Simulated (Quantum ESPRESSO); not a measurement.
# E(M) of RbMnF3, part 2 of 2

Aim: the energy of RbMnF3 as a function of the total spin moment of its primitive cell.

Quantum ESPRESSO 7.5; PBE; plane waves with GBRV 1.5 PBE potentials, no spin-orbit coupling.

So far, absolute magnetization (μB): step 2 (the free run) 5.01.

### Step 4. Moment fixed at 1.125 μB

The input, pw.py:

```python
from ase import Atoms
from ase.calculators.espresso import Espresso, EspressoProfile

atoms = Atoms(['Rb', 'Mn', 'F', 'F', 'F'],
    cell=[[4.23247214, 0.0, 0.0],
         [0.0, 4.23247214, 0.0],
         [0.0, 0.0, 4.23247214]],
    scaled_positions=[[0.0, 0.0, 0.0],
         [0.5, 0.5, 0.5],
         [0.5, 0.0, 0.5],
         [0.5, 0.5, 0.0],
         [0.0, 0.5, 0.5]],
    pbc=True,
    magmoms=[0.0, 1.125, 0.0, 0.0, 0.0])
input_data = {
    'control': {'calculation': 'scf', 'prefix': 'pwscf', 'outdir': './tmp', 'disk_io': 'nowf', 'tprnfor': True, 'tstress': True},
    'system': {'ecutwfc': 40.0, 'ecutrho': 280.0, 'nbnd': 36, 'occupations': 'smearing', 'smearing': 'fd', 'degauss': 0.00183747, 'nspin': 2, 'tot_magnetization': 1.125},
    'electrons': {'conv_thr': 1e-08, 'electron_maxstep': 150, 'mixing_beta': 0.1},
}
atoms.calc = Espresso(
    profile=EspressoProfile(command='mpirun -n 2 pw.x -nk 2', pseudo_dir='pseudo'),
    pseudopotentials={'Mn': 'mn_pbe_v1.5.uspp.F.UPF', 'F': 'f_pbe_v1.4.uspp.F.UPF', 'Rb': 'rb_pbe_v1.uspp.F.UPF'},
    input_data=input_data,
    kpts=(6, 6, 6),
    koffset=(0, 0, 0))
atoms.get_potential_energy()
energy = atoms.calc.results['free_energy']
print(f'free energy: {energy:.6f} eV')
print('site moments (muB):', atoms.get_magnetic_moments().round(3))
```

Started as:

```sh
$ OMP_NUM_THREADS=1 python3 pw.py > pw.log
```

Output:

```text
     [... lines left out ...]
AssertionError: ((2, 0), 20)
(The script ended with an error from the calculator.)
--- espresso.pwo ---
Program PWSCF v.7.5 starts
     [... lines left out ...]
     number of atoms/cell      =            5
     [... lines left out ...]
     number of electrons       =        45.00 (up:  23.06, down:  21.94)
     number of Kohn-Sham states=           36
     kinetic-energy cutoff     =      40.0000  Ry
     charge density cutoff     =     280.0000  Ry
     scf convergence threshold =      1.0E-08
     [... lines left out ...]
     48 Sym. Ops., with inversion, found
     [... lines left out ...]
     number of k points=    20  Fermi-Dirac smearing, width (Ry)=  0.0018
     [... lines left out ...]
     iteration #150     ecut=    40.00 Ry     beta= 0.10
     [... lines left out ...]
     estimated scf accuracy    <       0.00002528 Ry
     total magnetization       =     1.13 Bohr mag/cell
     absolute magnetization    =     1.16 Bohr mag/cell
     [... lines left out ...]
     convergence NOT achieved after 150 iterations: stopping
[key lines of the parts left out:]
total energy              =    -410.47614196 Ry
```

The job ended after 5.8 min (2 MPI ranks of Arm Neoverse V2, shared host; peak memory 0.42 GiB).

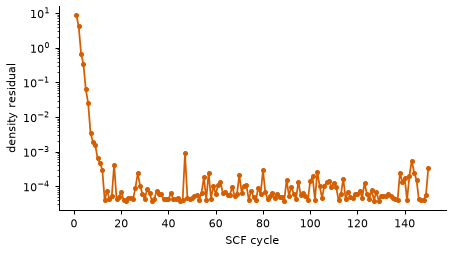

Residual by cycle in this run.

The run stopped without converging, so none of its numbers is a property of the system.

After 150 cycles the residual stands at 3.4e-4, against 5.1e-5 at cycle 76 and a least value of 3.9e-5.

### Step 5. Moment fixed at 2.25 μB

pw.py, as its differences from that of step 4:

```diff
@@ -13,6 +13,6 @@
     pbc=True,
-    magmoms=[0.0, 1.125, 0.0, 0.0, 0.0])
+    magmoms=[0.0, 2.25, 0.0, 0.0, 0.0])
 input_data = {
     'control': {'calculation': 'scf', 'prefix': 'pwscf', 'outdir': './tmp', 'disk_io': 'nowf', 'tprnfor': True, 'tstress': True},
-    'system': {'ecutwfc': 40.0, 'ecutrho': 280.0, 'nbnd': 36, 'occupations': 'smearing', 'smearing': 'fd', 'degauss': 0.00183747, 'nspin': 2, 'tot_magnetization': 1.125},
+    'system': {'ecutwfc': 40.0, 'ecutrho': 280.0, 'nbnd': 36, 'occupations': 'smearing', 'smearing': 'fd', 'degauss': 0.00183747, 'nspin': 2, 'tot_magnetization': 2.25},
     'electrons': {'conv_thr': 1e-08, 'electron_maxstep': 150, 'mixing_beta': 0.1},
```

Started as:

```sh
$ OMP_NUM_THREADS=1 python3 pw.py > pw.log
```

Output:

```text
     [... lines left out ...]
free energy: -5585.372733 eV
site moments (muB): [-1.000e-03  1.968e+00  1.200e-02  1.200e-02  1.200e-02]
--- espresso.pwo ---
Program PWSCF v.7.5 starts
     [... lines left out ...]
     number of atoms/cell      =            5
     [... lines left out ...]
     number of electrons       =        45.00 (up:  23.62, down:  21.38)
     number of Kohn-Sham states=           36
     kinetic-energy cutoff     =      40.0000  Ry
     charge density cutoff     =     280.0000  Ry
     scf convergence threshold =      1.0E-08
     [... lines left out ...]
     48 Sym. Ops., with inversion, found
     [... lines left out ...]
     number of k points=    20  Fermi-Dirac smearing, width (Ry)=  0.0018
     [... lines left out ...]
     iteration # 14     ecut=    40.00 Ry     beta= 0.10
     [... lines left out ...]
     Magnetic moment per site  (integrated on atomic sphere of radius R)
     atom   1 (R=0.292)  charge=  7.3497  magn= -0.0010
     atom   2 (R=0.206)  charge= 12.3891  magn=  1.9683
     atom   3 (R=0.206)  charge=  6.6868  magn=  0.0115
     atom   4 (R=0.206)  charge=  6.6868  magn=  0.0115
     atom   5 (R=0.206)  charge=  6.6868  magn=  0.0115
     [... lines left out ...]
     the spin up/dw Fermi energies are     7.2106    8.5324 ev
!    total energy              =    -410.51735999 Ry
     estimated scf accuracy    <          2.8E-09 Ry
     smearing contrib. (-TS)   =      -0.00152724 Ry
     [... lines left out ...]
     total magnetization       =     2.25 Bohr mag/cell
     absolute magnetization    =     2.33 Bohr mag/cell
     convergence has been achieved in  14 iterations
     [... lines left out ...]
     Total force =     0.000000     Total SCF correction =     0.000000
     [... lines left out ...]
          total   stress  (Ry/bohr**3)                   (kbar)     P=      -53.12
     [... lines left out ...]
```

Wall time 37 s (2 MPI ranks); peak memory 0.42 GiB; 74 s of CPU time.

Numbers from this step:

```yaml
magnetization: 2.25 μB
absolute_magnetization: 2.334 μB
half_the_difference_of_the_two_fermi_energies: -660.9 meV
largest_moment: 1.968 μB
```

### Step 6. E(M)

The runs not shown differ in the target, the start and the number of states alone. The point at 5.00 μB is the free run, entered with slope zero.

Energy over the lowest against total spin moment:

| total spin moment (μB a cell) | energy over the lowest (meV a cell) |
| --- | --- |
| 0.00 | 3037 |
| 2.25 | 2243 |
| 3.38 | 1385 |
| 4.50 | 433 |
| 5.00 | 0 |
| 5.62 | 2407 |
| 6.75 | 7650 |

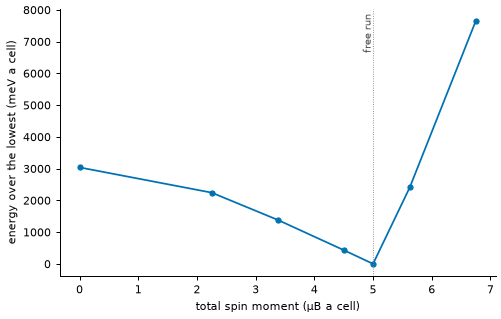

Energy over the lowest, plotted against total spin moment.

dE/dM against total spin moment:

| total spin moment (μB a cell) | dE/dM (meV/μB) |
| --- | --- |
| 0.00 | -0.0121 |
| 2.25 | -661 |
| 3.38 | -842 |
| 4.50 | -870 |
| 5.00 | 0 |
| 5.62 | 4207 |
| 6.75 | 4921 |

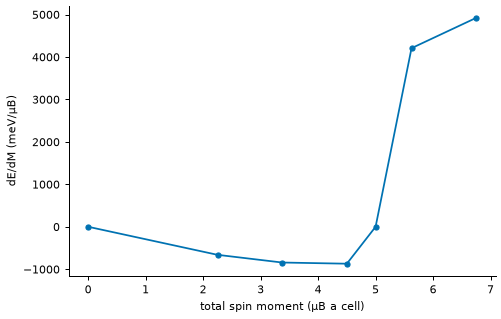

dE/dM against total spin moment.

Table of largest site moment by total spin moment:

| total spin moment (μB a cell) | largest site moment (μB) |
| --- | --- |
| 0.00 | 8.7e-6 |
| 2.25 | 1.97 |
| 3.38 | 2.92 |
| 4.50 | 3.81 |
| 5.00 | 4.19 |
| 5.62 | 4.21 |
| 6.75 | 4.26 |

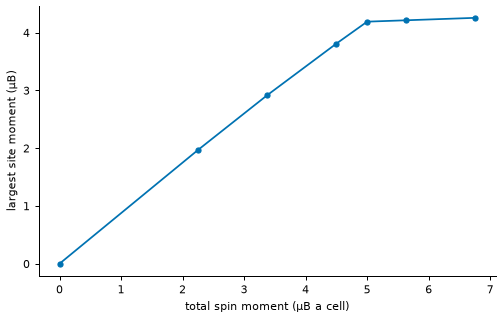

Largest site moment, plotted against total spin moment.

### Step 7. Results

```json
{"moment of the free run": "5.00 μB a cell", "energy at zero total moment": "3037 meV a cell over the lowest"}
```

**Reading.** At zero total moment the site moments vanish, so the 3037 meV a cell is the energy of forming them. The points show one minimum alone. The free run has a whole-number moment, and the slope goes from -870 to 4207 meV/μB between its neighbours: a kink, as where a spin channel has a gap, so no stiffness is given. No converged point was had at 1.125 μB. The cell holds one seeded atom, so opposed orders, which may lie lower, cannot form in it. No Hubbard term acts here. In such compounds local and semilocal functionals without one often delocalise the d electrons, and can shrink or lose moments and miss the size, sign and order of the couplings.

[Logs and program files are shortened in this print: banners, set-up blocks, solver, clock and traceback lines can be left out without a mark of their own.]

[Logs are printed without paths, hosts, clocks, repeated set-up lines and the standing remarks that a program may print on its own settings, such as how far it seeks lower states.]

[Hosts, paths, dates, database ids (printed as entryN), source tags and the programs' standing remarks are cut or masked in the printed files.]

[Where a cell is said to come from a database of computed structures, the database is the Materials Project.]
